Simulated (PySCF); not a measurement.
# Ta: 7 runs along one coordinate

System: Ta (1 atom in the cell).
Method: Kohn-Sham DFT of a periodic cell in Gaussian orbitals, PBEsol, DZVP-MOLOPT-SR/GTH-PBE, no spin polarisation (PySCF 2.14.0).

The 7 runs differ only in the geometry, by an even scaling of the cell at fixed fractional positions. The structure derives from an entry of the Crystallography Open Database.

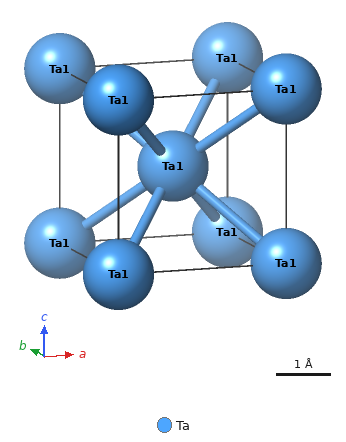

Figure 1. The structure of run 4 (ball-and-stick view of the cell 2 times as large as that of the calculation, set on its symmetry axes, seen slightly off an axis; atoms are numbered from 1 in the order of the input). An atom can appear more than once, as a periodic image.

**Input of run 4**
```python
import json
import numpy as np
from pyscf.pbc import gto, scf, dft, df

cell = gto.Cell()
cell.basis = 'DZVP-MOLOPT-SR-GTH-q13'
cell.pseudo = 'GTH-PBE-q13'
cell.fromfile('Ta.cif')
cell.ke_cutoff = 88  # hartree
cell.exp_to_discard = 0.02
cell.precision = 1e-08
cell.space_group_symmetry = True
cell.symmorphic = False
cell.max_memory = 5880  # MB
cell.verbose = 4
cell.build()

res = {}
kpts = cell.make_kpts([4, 4, 4], space_group_symmetry=True, time_reversal_symmetry=True)
cell.space_group_symmetry = False  # the mesh holds the operations; no search on the supercells of the integral code
mf = dft.KRKS(cell, kpts, xc='pbesol')
mf = mf.multigrid_numint()
mf = mf.smearing(sigma=0.00183747, method='fermi')  # hartree
mf.conv_tol = 1e-07
mf.max_cycle = 60

mf.kernel()
res.update(converged=bool(mf.converged), e_tot=mf.e_tot, nelec=cell.nelectron, nao=cell.nao, mesh=list(map(int, cell.mesh)), a=cell.lattice_vectors().tolist(), coords=cell.atom_coords().tolist(),
           mo_energy=[np.real(x).tolist() for x in mf.mo_energy], mo_occ=[np.real(x).tolist() for x in mf.mo_occ])
res.update(e_free=mf.e_free, e_zero=mf.e_zero)
res.update(kpts=kpts.kpts_scaled_ibz.tolist(), weights=kpts.weights_ibz.tolist())
res['parts'] = {k: float(np.real(v)) for k, v in mf.scf_summary.items() if np.isscalar(v)}
json.dump(res, open('results.json', 'w'))
if not mf.converged:
    raise SystemExit('SCF not converged')

print('levels (eV)')
for i, kp in enumerate(res['kpts'][:40]):
    print('k %7.4f %7.4f %7.4f  ' % tuple(kp), ' '.join('%.3f' % (x * 27.211386) for x in res['mo_energy'][i][:12]))

mf = mf.to_khf()  # unfold to the whole mesh
kpts = mf.kpts
# Mulliken populations
dm, s = np.asarray(mf.make_rdm1()), np.asarray(mf.get_ovlp())
sites = cell.aoslice_by_atom()[:, 2:]
tot = np.einsum('kij,kji->i', dm, s).real / len(kpts)
res['mulliken'] = [cell.atom_charge(i) - tot[a0:a1].sum() for i, (a0, a1) in enumerate(sites)]
print('Mulliken charges', np.round(res['mulliken'], 5))
res['done'] = True
json.dump(res, open('results.json', 'w'))
```

**File Ta.cif of run 4**
```
data_Ta
_cell_length_a 2.86010086
_cell_length_b 2.86010086
_cell_length_c 2.86010086
_cell_angle_alpha 109.47122063
_cell_angle_beta 109.47122063
_cell_angle_gamma 109.47122063
_space_group_name_H-M_alt 'P1'
_space_group_name_Hall 'P 1'
_space_group_IT_number 1
loop_
_space_group_symop_operation_xyz
'x,y,z'
loop_
_atom_site_label
_atom_site_type_symbol
_atom_site_symmetry_multiplicity
_atom_site_Wyckoff_symbol
_atom_site_fract_x
_atom_site_fract_y
_atom_site_fract_z
_atom_site_occupancy
Ta1 Ta 1 a 0.0000000000 0.0000000000 0.0000000000 1
```

Command:
```bash
OMP_NUM_THREADS=4 python -u run.py > log
```

Lattice vectors (Å) and fractional positions of run 4:
```
  -1.651280    1.651280    1.651280
   1.651280   -1.651280    1.651280
   1.651280    1.651280   -1.651280
Ta  0.000000  0.000000  0.000000
```

Run 5 has the same physical settings and fractional positions; its lattice vectors (Å) are:
```
  -1.662216    1.662216    1.662216
   1.662216   -1.662216    1.662216
   1.662216    1.662216   -1.662216
```

**Results, with one run withheld**

```tsv
run	volume per atom (Å³)	free energy per atom, from the lowest run given (meV)
1	16.930	27.57
2	17.290	7.90
3	17.650	0.00
4	18.010	2.69
5	18.371	?
6	18.731	35.72
7	19.091	64.26
```

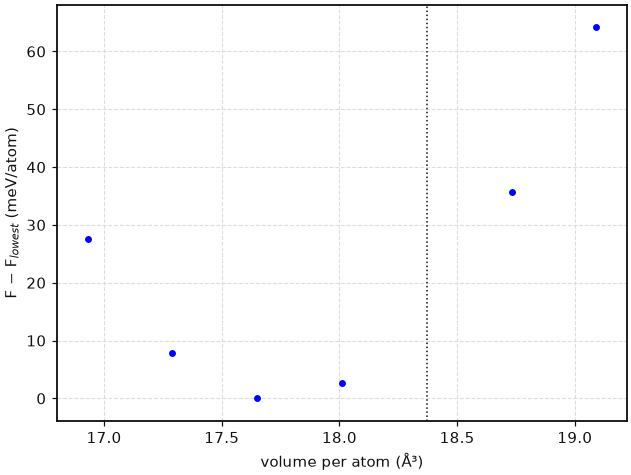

Figure 2. Free energy per atom of the runs given; the dotted line marks run 5.

Estimate the energy of run 5 from the others.

A cubic polynomial in V^(−2/3) (the Birch–Murnaghan form), fitted to the 6 runs given, misses them by at most 0.01 meV per atom. With x = V^(−2/3) − 0.14601 Å⁻², it reads F = 1.1309 − 2707.7 x + 1.2997e+06 x² + 8.005e+05 x³ (meV per atom). At run 5 it gives 14.93 meV per atom, and the run itself gives 14.91. The fit has its minimum at 17.734 Å³ per atom, where V d²F/dV² gives 226 GPa: the bulk modulus at this level, since symmetry fixes the shape and the positions.

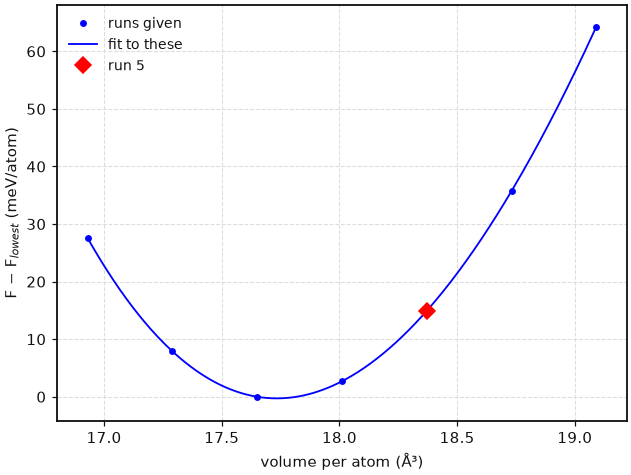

Figure 3. The fit and the withheld run.

**Output, shortened to warnings, some set-up lines, iterations and results (run 5)**
```
k-points in IBZ                         weights
[...]
cycle= 1 E= -58.1389978815546  delta_E= 0.557  |g|= 0.684  |ddm|= 11.1
cycle= 2 E= -58.1561636680701  delta_E= -0.0172  |g|= 0.375  |ddm|= 8.25
cycle= 3 E= -58.1642894544094  delta_E= -0.00813  |g|= 0.00411  |ddm|= 2.52
cycle= 4 E= -58.1642904175729  delta_E= -9.63e-07  |g|= 3.04e-05  |ddm|= 0.029
cycle= 5 E= -58.1642904174902  delta_E= 8.26e-11  |g|= 4.32e-07  |ddm|= 0.00028
    sigma = 0.00183747  Optimized mu = 0.661490513147  entropy = 0.255631756997
nelec by numeric integration = 13.00000000051421
    Total E(T) = -58.1642904174958  Free energy = -58.1647601331803  E0 = -58.1645252753381
Extra cycle  E= -58.1642904174958  delta_E= -5.57e-12  |g|= 2.59e-07  |ddm|= 7.02e-06
converged SCF energy = -58.1642904174958
levels (eV)
k  0.0000  0.0000  0.0000   -48.800 -15.039 -15.039 -15.039 10.207 18.834 18.834 18.834 22.122 22.122 35.135 35.135
k  0.5000  0.5000  0.0000   -48.692 -16.160 -15.402 -15.045 13.755 16.591 19.618 21.951 22.975 25.794 29.560 32.378
k  0.5000  0.5000  0.5000   -48.611 -15.822 -15.822 -15.822 14.363 14.363 24.868 24.868 24.868 27.312 27.312 27.312
k  0.7500  0.2500  0.0000   -48.746 -15.621 -15.224 -15.042 12.476 17.558 17.983 21.359 21.502 22.279 35.076 35.174
k  0.7500  0.5000  0.5000   -48.651 -15.993 -15.616 -15.445 15.184 16.206 19.178 19.731 25.308 26.116 28.832 32.404
k  0.7500  0.7500  0.2500   -48.699 -15.641 -15.423 -15.423 14.381 17.157 19.314 19.314 21.216 23.060 37.913 37.913
k  0.7500  0.7500  0.5000   -48.692 -15.958 -15.514 -15.158 14.987 16.665 17.507 21.665 22.862 26.274 29.589 33.166
k  0.7500  0.7500  0.7500   -48.685 -15.604 -15.604 -15.604 16.853 16.853 16.853 23.119 23.119 24.803 30.948 30.948
Mulliken charges [-0.]
```

Notes: Points of doubt noted for this run: coarse mesh. Spin–orbit coupling is left out, which matters for Ta. The k-point mesh is coarse for a cell of this size, so the results may not be converged.

Timing: 7 timed runs behind this took 37 to 40 s of wall time each (median 39 s), on 4 threads of Intel Xeon at 2.5 GHz (Skylake/Cascade Lake). The hosts were shared with other jobs, which can slow a run.
